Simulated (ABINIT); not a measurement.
# TaN: elastic calculation (part 1 of 3)

- system: TaN (P-6m2, 2 atoms in the cell)
- method: Kohn-Sham DFT of a periodic cell, LDA, PseudoDojo NC SR LDA v0.4.1 standard, no spin polarisation (ABINIT 10.8.3)

The structure derives from an entry of the Crystallography Open Database.

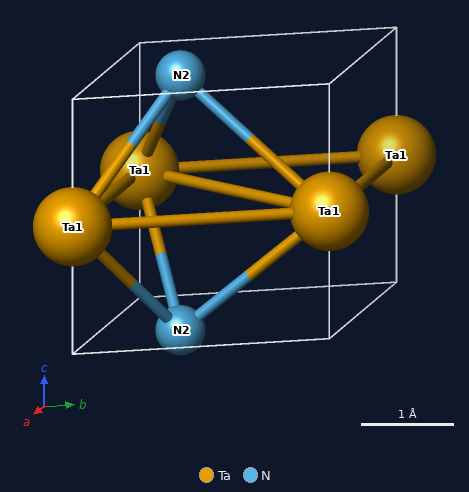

Fig. 1: The input geometry (ball-and-stick view of the cell of the calculation, seen slightly off an axis; atoms are numbered from 1 in the order of the input). An atom can appear more than once, as a periodic image. Near neighbours in the periodic cell (some may lie outside the picture): Ta has 6 N at 2.20 Å and 8 Ta at 2.84 to 2.90 Å; N has 6 Ta at 2.20 Å.

### Summary

| quantity | value |
| --- | --- |
| outcome | converged |
| space group (tolerance 0.01 Å) | P-6m2 (187) |
| electrons treated | 18 |
| free energy | −2058.1016 eV |
| pressure | −0.03 GPa |
| largest force (length of the vector) | under 0.001 eV/Å |
| hardware | 4 threads of Arm Neoverse V2, 24 GiB of memory available, shared host |
| wall time | 3.2 min (CPU time 13 min) |
| peak memory | 0.48 GiB |

### Remarks

The settings depart from the standard set-up of this series, which can bear on the numbers. Points of doubt noted for this run: k mesh coarse for metal response. Spin–orbit coupling is left out, which matters for Ta.

### The input
```
ndtset 2

pp_dirpath "./"
pseudos "Ta.upf, N.upf"

acell 3*1.0 Angstrom
rprim
     2.9006622300     0.0000000000     0.0000000000
    -1.4503311100     2.5120471800     0.0000000000
     0.0000000000     0.0000000000     2.8432851200
ntypat 2
znucl 73 7
natom 2
typat 1 2
chkprim 0
chksymtnons 0
tolsym 1.0e-6
xred
            0.0            0.0            1/2
            2/3            1/3            0.0

ecut 1142.878222 eV
ecutsm 0.5

ngkpt 8 8 8
nshiftk 1
shiftk 0.0 0.0 0.5

ixc 7

nband 17
occopt 3
tsmear 0.05 eV

nstep 80

prteig 0
prtebands 0
prtwf 0
prtden 0
prtpot 0

kptopt1 1
tolvrs1 1.0e-15
prtwf1 1
tolwfr1 1.0e-14
nbdbuf1 4
nline1 6

rfphon2 1
rfstrs2 3
rfatpol2 1 2
rfdir2 1 1 1
getwfk2 1
kptopt2 2
nqpt2 1
qpt2 0.0 0.0 0.0
tolvrs2 1.0e-8
```

### File mrgddb.in
```
merged_DDB
TaN
2
runo_DS1_DDB
runo_DS2_DDB
```

### File anaddb.abi
```
ddb_filepath "merged_DDB"
output_file "anaddb.abo"
outdata_prefix "ana"
asr 2
chneut 0
dipdip 0
dieflag 0
enunit 0
elaflag 3
instrflag 1
eivec 1
nph1l 1
qph1l 0.0 0.0 0.0 1.0
```

Run as:
```bash
mpirun --bind-to none -np 4 abinit run.abi > log 2>&1
mrgddb < mrgddb.in > mrgddb.log 2>&1
anaddb anaddb.abi > anaddb.log 2>&1
```

### Log
```
.Version 10.8.3 of ABINIT
 DATASET    1 : space group P-6 m 2 (#187); Bravais hP (primitive hexag.)
================================================================================
 Values of the parameters that define the memory need for DATASET  1.
     intxc =       0    ionmov =       0      iscf =       7    lmnmax =       8
     lnmax =       8     mgfft =      32  mpssoang =       4    mqgrid =    3001
     natom =       2  nloc_mem =       1    nspden =       1   nspinor =       1
    nsppol =       1      nsym =      12    n1xccc =    2501    ntypat =       2
    occopt =       3   xclevel =       1
       mpw =        1833          nfft =       32768          nkpt =          40
================================================================================
================================================================================

 DATASET    2 : space group P-6 m 2 (#187); Bravais hP (primitive hexag.)
================================================================================
 Values of the parameters that define the memory need for DATASET  2 (RF).
     intxc =       0      iscf =       7    lmnmax =       8     lnmax =       8
     mgfft =      32  mpssoang =       4    mqgrid =    3001     natom =       2
  nloc_mem =       1    nspden =       1   nspinor =       1    nsppol =       1
      nsym =      12    n1xccc =    2501    ntypat =       2    occopt =       3
   xclevel =       1
      nfft =       32768          nkpt =         256
================================================================================
================================================================================

--------------------------------------------------------------------------------
------------- Echo of variables that govern the present computation ------------
--------------------------------------------------------------------------------
 -outvars: echo values of preprocessed input variables --------
            acell      1.8897261259E+00  1.8897261259E+00  1.8897261259E+00 Bohr
              amu      1.80947900E+02  1.40067400E+01
          chkprim           0
      chksymtnons           0
             ecut      4.20000000E+01 Hartree
           ecutsm      5.00000000E-01 Hartree
           getwfk1          0
           getwfk2          1
              ixc           7
           jdtset        1    2
                       outvar_i_n : Printing only first  50 k-points.
           kptopt1          1
           kptopt2          2
         kptrlatt        8    0    0      0    8    0      0    0    8
          kptrlen      4.29842414E+01
            natom           2
            nband1         17
            nband2         17
           nbdbuf1          4
           nbdbuf2          2
           ndtset           2
            ngfft          32      32      32
             nkpt1         40
             nkpt2        256
            nline1          6
            nline2          4
             nqpt1          0
             nqpt2          1
            nstep          80
             nsym          12
           ntypat           2
                       prtocc : prtvol=0, do not print more k-points.
           occopt           3
        optdriver1          0
        optdriver2          1
           prtden           0
        prtebands           0
           prteig           0
            prtwf1          1
            prtwf2          0
           rfphon1          0
           rfphon2          1
           rfstrs1          0
           rfstrs2          3
            rprim      2.9006622300E+00  0.0000000000E+00  0.0000000000E+00
                      -1.4503311100E+00  2.5120471800E+00  0.0000000000E+00
                       0.0000000000E+00  0.0000000000E+00  2.8432851200E+00
           shiftk      0.00000000E+00  0.00000000E+00  5.00000000E-01
          spgroup         187
           tolsym      1.00000000E-06
           tolvrs1     1.00000000E-15
           tolvrs2     1.00000000E-08
           tolwfr1     1.00000000E-14
           tolwfr2     0.00000000E+00
           tsmear      1.83746611E-03 Hartree
            typat      1  2
                       outvars : Printing only first  50 k-points.
           xangst      0.0000000000E+00  0.0000000000E+00  1.4216425600E+00
                       1.4503311167E+00  8.3734906000E-01  0.0000000000E+00
            xcart      0.0000000000E+00  0.0000000000E+00  2.6865150873E+00
                       2.7407286024E+00  1.5823603952E+00  0.0000000000E+00
             xred      0.0000000000E+00  0.0000000000E+00  5.0000000000E-01
                       6.6666666667E-01  3.3333333333E-01  0.0000000000E+00
            znucl       73.00000    7.00000

================================================================================

 chkinp: Checking input parameters for consistency, jdtset=   1.

 chkinp: Checking input parameters for consistency, jdtset=   2.

================================================================================
== DATASET  1 ==================================================================

--- !DatasetInfo
iteration_state: {dtset: 1, }
dimensions: {natom: 2, nkpt: 40, mband: 17, nsppol: 1, nspinor: 1, nspden: 1, mpw: 1833, }
cutoff_energies: {ecut:  42.0, pawecutdg:  -1.0, }
electrons: {nelect:   1.80000000E+01, charge:   0.00000000E+00, occopt:   3.00000000E+00, tsmear:   1.83746611E-03, }
meta: {optdriver: 0, ionmov: 0, optcell: 0, iscf: 7, paral_kgb: 0, }
...

 Exchange-correlation functional for the present dataset will be:
  LDA: Perdew-Wang 92 LSD fit to Ceperley-Alder data - ixc=7
  J.P.Perdew and Y.Wang, PRB 45, 13244 (1992)

 Real(R)+Recip(G) space primitive vectors, cartesian coordinates (Bohr,Bohr^-1):
 R(1)=  5.4814572  0.0000000  0.0000000  G(1)=  0.1824332  0.1053279  0.0000000
 R(2)= -2.7407286  4.7470812  0.0000000  G(2)=  0.0000000  0.2106558  0.0000000
 R(3)=  0.0000000  0.0000000  5.3730302  G(3)=  0.0000000  0.0000000  0.1861147
 Unit cell volume ucvol=  1.3981120E+02 bohr^3
 Angles (23,13,12)=  9.00000000E+01  9.00000000E+01  1.20000000E+02 degrees

 getcut: wavevector=  0.0000  0.0000  0.0000  ngfft=  32  32  32
         ecut(hartree)=     42.000   => boxcut(ratio)=   2.00108

--- Pseudopotential description ------------------------------------------------
- pspini: atom type   1  psp file is ./Ta.upf
  73.00000  13.00000  180309                  znucl, zion, pspdat
12 -1012 3 -1 1432                            pspcod,pspxc,lmax,lloc,mmax
     nproj     2     2     2     2

- pspini: atom type   2  psp file is ./N.upf
   7.00000   5.00000  180309                  znucl, zion, pspdat
12 -1012 1 -1 1058                            pspcod,pspxc,lmax,lloc,mmax
     nproj     2     2     0     0

   4.85291436E+02                                ecore*ucvol(ha*bohr**3)
--------------------------------------------------------------------------------

================================================================================

--- !BeginCycle
iteration_state: {dtset: 1, }
solver: {iscf: 7, nstep: 80, nline: 6, wfoptalg: 0, }
tolerances: {tolwfr: 1.00E-14, tolvrs: 1.00E-15, }
...

     iter   Etot(hartree)      deltaE(h)  residm     vres2
 ETOT  1  -75.486169477423    -7.549E+01 6.515E-02 4.711E+02
 ETOT  2  -75.393942471094     9.223E-02 3.452E-05 9.202E+02
 ETOT  3  -75.633155564806    -2.392E-01 5.375E-03 2.489E+00
 ETOT  4  -75.633834499383    -6.789E-04 1.014E-05 2.666E-02
 ETOT  5  -75.633838367388    -3.868E-06 4.161E-07 2.110E-03
 ETOT  6  -75.633838928644    -5.613E-07 2.301E-08 2.590E-05
 ETOT  7  -75.633838932505    -3.861E-09 2.463E-10 1.597E-06
 ETOT  8  -75.633838932827    -3.222E-10 8.083E-12 2.436E-08
 ETOT  9  -75.633838932836    -8.683E-12 2.557E-13 2.480E-10
 ETOT 10  -75.633838932836    -2.842E-14 9.160E-15 2.988E-12
 ETOT 11  -75.633838932835     1.990E-13 9.773E-15 4.362E-13
 ETOT 12  -75.633838932835     1.421E-14 5.882E-15 5.445E-15
 ETOT 13  -75.633838932836    -2.700E-13 5.911E-15 4.879E-18

 At SCF step   13  max residual=  5.91E-15 < tolwfr=  1.00E-14 AND vres2   =  4.88E-18 < tolvrs=  1.00E-15 =>converged.

 Cartesian components of stress tensor (hartree/bohr^3)
  sigma(1 1)=  2.69305162E-06  sigma(3 2)=  0.00000000E+00
  sigma(2 2)=  2.69303142E-06  sigma(3 1)=  0.00000000E+00
  sigma(3 3)= -2.54427699E-06  sigma(2 1)= -4.94205981E-11

--- !ResultsGS
iteration_state: {dtset: 1, }
comment   : Summary of ground state results
lattice_vectors:
- [  5.4814572,   0.0000000,   0.0000000, ]
- [ -2.7407286,   4.7470812,   0.0000000, ]
- [  0.0000000,   0.0000000,   5.3730302, ]
lattice_lengths: [   5.48146,    5.48146,    5.37303, ]
lattice_angles: [ 90.000,  90.000, 120.000, ] # degrees, (23, 13, 12)
lattice_volume:   1.3981120E+02
convergence: {deltae: -2.700E-13, res2:  4.879E-18, residm:  5.911E-15, diffor: null, }
etotal    :  -7.56338389E+01
entropy   :   0.00000000E+00
fermie    :   5.67990390E-01
cartesian_stress_tensor: # hartree/bohr^3
- [  2.69305162E-06,  -4.94205981E-11,   0.00000000E+00, ]
- [ -4.94205981E-11,   2.69303142E-06,   0.00000000E+00, ]
- [  0.00000000E+00,   0.00000000E+00,  -2.54427699E-06, ]
pressure_GPa:  -2.7870E-02
xred      :
- [  0.0000E+00,   0.0000E+00,   5.0000E-01, Ta]
- [  6.6667E-01,   3.3333E-01,   0.0000E+00,  N]
cartesian_forces: # hartree/bohr
- [  2.51508733E-26,   1.45208634E-26,  -0.00000000E+00, ]
- [ -2.51508733E-26,  -1.45208634E-26,  -0.00000000E+00, ]
force_length_stats: {min:   2.90417269E-26, max:   2.90417269E-26, mean:   2.90417269E-26, }
...

 Integrated electronic density in atomic spheres:
 ------------------------------------------------
 Atom  Sphere_radius  Integrated_density
    1        2.00000          9.31816255
    2        2.00000          5.31190908
================================================================================

 ----iterations are completed or convergence reached----

 Mean square residual over all n,k,spin=   24.844E-16; max=  59.110E-16
 reduced coordinates (array xred) for    2 atoms
       0.000000000000      0.000000000000      0.500000000000
       0.666666666667      0.333333333333      0.000000000000
 rms dE/dt=  1.9497E-25; max dE/dt=  2.7573E-25; dE/dt below (all hartree)
    1       0.000000000000     -0.000000000000      0.000000000000
    2       0.000000000000     -0.000000000000      0.000000000000

 cartesian coordinates (angstrom) at end:
    1      0.00000000000000     0.00000000000000     1.42164256000000
    2      1.45033111666667     0.83734906000000     0.00000000000000

 cartesian forces (hartree/bohr) at end:
    1      0.00000000000000     0.00000000000000    -0.00000000000000
    2     -0.00000000000000    -0.00000000000000    -0.00000000000000
 frms,max,avg= 1.6767249E-26 2.5150873E-26   0.000E+00  0.000E+00  0.000E+00 h/b

 cartesian forces (eV/Angstrom) at end:
    1      0.00000000000000     0.00000000000000    -0.00000000000000
    2     -0.00000000000000    -0.00000000000000    -0.00000000000000
 frms,max,avg= 8.6220660E-25 1.2933099E-24   0.000E+00  0.000E+00  0.000E+00 e/A
 length scales=  1.889726125908  1.889726125908  1.889726125908 bohr
              =  1.000000000000  1.000000000000  1.000000000000 angstroms
 Fermi (or HOMO) energy (hartree) =   0.56799   Average Vxc (hartree)=  -0.52708
 Eigenvalues (hartree) for nkpt=  40  k points:
 kpt#   1, nband= 17, wtk=  0.00391, kpt=  0.0000  0.0000  0.0625 (reduced coord)
  -1.94775   -0.71134   -0.69947   -0.69947   -0.08854    0.39060    0.39060    0.39228
   0.46411    0.66417    0.67761    0.67761    0.73547    0.73547    1.05752    1.17502
   1.17502
      occupation numbers for kpt#   1
   2.00000    2.00000    2.00000    2.00000    2.00000    2.00000    2.00000    2.00000
   2.00000    0.00000    0.00000    0.00000    0.00000    0.00000    0.00000    0.00000
   0.00000
 prteigrs : prtvol=0 or 1, do not print more k-points.

--- !EnergyTerms
iteration_state     : {dtset: 1, }
comment             : Components of total free energy in Hartree
kinetic             :  2.44209192733626E+01
hartree             :  7.52715475411320E+00
xc                  : -1.78326783205869E+01
Ewald energy        : -6.23317713550191E+01
psp_core            :  3.47104833389685E+00
local_psp           : -3.43073779571905E+01
non_local_psp       :  3.41887217417554E+00
internal            : -7.56338330972483E+01
'-kT*entropy'       : -5.83558735728825E-06
total_energy        : -7.56338389328357E+01
total_energy_eV     : -2.05810160446771E+03
band_energy         : -5.15724062858182E+00
...

 Cartesian components of stress tensor (hartree/bohr^3)
  sigma(1 1)=  2.69305162E-06  sigma(3 2)=  0.00000000E+00
  sigma(2 2)=  2.69303142E-06  sigma(3 1)=  0.00000000E+00
  sigma(3 3)= -2.54427699E-06  sigma(2 1)= -4.94205981E-11

-Cartesian components of stress tensor (GPa)         [Pressure= -2.7870E-02 GPa]
- sigma(1 1)=  7.92323142E-02  sigma(3 2)=  0.00000000E+00
- sigma(2 2)=  7.92317198E-02  sigma(3 1)=  0.00000000E+00
- sigma(3 3)= -7.48552133E-02  sigma(2 1)= -1.45400420E-06

================================================================================
== DATASET  2 ==================================================================

--- !DatasetInfo
iteration_state: {dtset: 2, }
dimensions: {natom: 2, nkpt: 256, mband: 17, nsppol: 1, nspinor: 1, nspden: 1, mpw: 1833, }
cutoff_energies: {ecut:  42.0, pawecutdg:  -1.0, }
electrons: {nelect:   1.80000000E+01, charge:   0.00000000E+00, occopt:   3.00000000E+00, tsmear:   1.83746611E-03, }
meta: {optdriver: 1, rfphon: 1, rfstrs: 3, }
...

 mkfilename : getwfk/=0, take file _WFK from output of DATASET   1.

 Exchange-correlation functional for the present dataset will be:
  LDA: Perdew-Wang 92 LSD fit to Ceperley-Alder data - ixc=7
  J.P.Perdew and Y.Wang, PRB 45, 13244 (1992)

 Real(R)+Recip(G) space primitive vectors, cartesian coordinates (Bohr,Bohr^-1):
 R(1)=  5.4814572  0.0000000  0.0000000  G(1)=  0.1824332  0.1053279  0.0000000
 R(2)= -2.7407286  4.7470812  0.0000000  G(2)=  0.0000000  0.2106558  0.0000000
 R(3)=  0.0000000  0.0000000  5.3730302  G(3)=  0.0000000  0.0000000  0.1861147
 Unit cell volume ucvol=  1.3981120E+02 bohr^3
 Angles (23,13,12)=  9.00000000E+01  9.00000000E+01  1.20000000E+02 degrees
 setup1 : take into account q-point for computing boxcut.

 getcut: wavevector=  0.0000  0.0000  0.0000  ngfft=  32  32  32
         ecut(hartree)=     42.000   => boxcut(ratio)=   2.00108
--------------------------------------------------------------------------------

 symkchk : k-point set has full space-group symmetry.

 ==>  initialize data related to q vector <==

 The list of irreducible perturbations for this q vector is:
    1)    idir= 1    ipert=   1
    2)    idir= 3    ipert=   1
    3)    idir= 1    ipert=   2
    4)    idir= 3    ipert=   2
    5)    idir= 1    ipert=   5
    6)    idir= 2    ipert=   5
    7)    idir= 3    ipert=   5
    8)    idir= 1    ipert=   6
    9)    idir= 2    ipert=   6
   10)    idir= 3    ipert=   6

================================================================================

 The perturbation idir=   2  ipert=   1 is
 symmetric of a previously calculated perturbation.
 So, its SCF calculation is not needed.

 The perturbation idir=   2  ipert=   2 is
 symmetric of a previously calculated perturbation.
 So, its SCF calculation is not needed.

--------------------------------------------------------------------------------
 Perturbation wavevector (in red.coord.)   0.000000  0.000000  0.000000
 Perturbation : displacement of atom   1   along direction   1
 Found     2 symmetries that leave the perturbation invariant.
 symkpt : the number of k-points, thanks to the symmetries,
 is reduced to   136 .

--------------------------------------------------------------------------------

--------------------------------------------------------------------------------

 dfpt_looppert : total number of electrons, from k and k+q
  fully or partially occupied states are    1.800000E+01 and    1.800000E+01.
 Initialisation of the first-order wave-functions :
  ireadwf=   0
```
